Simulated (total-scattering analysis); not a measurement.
# Liquid NaI: partial g(r) and coordination numbers

The sample is liquid NaI at 1400 K, 600 atoms in a periodic box. The method: classical molecular dynamics, Lennard-Jones and Coulomb ion parameters for SPC/E (Joung and Cheatham, J. Phys. Chem. B 112, 9020 (2008)), full charges. The density is 2.06 g/cm³. All curves are averages over 8.4 ps. How it was made: 600 atoms placed at random at 2.71 g/cm³, melted at 1800 K for 8 ps, cooled at 100 K/ps. Whether it lies above its melting point isn't tested.

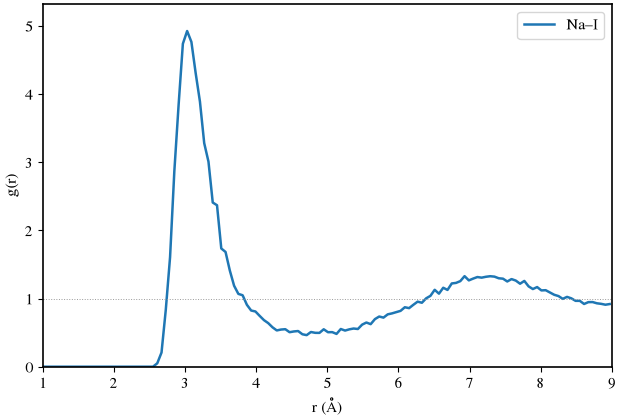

The Na–I curve has its first peak at 3.04 Å and its first minimum at 4.68 Å. Counting up to there gives 4.26 I atoms around each Na. g(r) doesn't fall to zero there (it stays at 0.48), so the count depends somewhat on where the shell is taken to end. I–I and Na–Na are left out.

Values given without a source come from calculations.

Run time: 41 s on 1 thread of Intel Xeon Platinum 8259CL at 2.50GHz (Skylake/Cascade Lake), shared host (LAMMPS, dynamics of 14142 steps in all, NaI, 600 atoms).
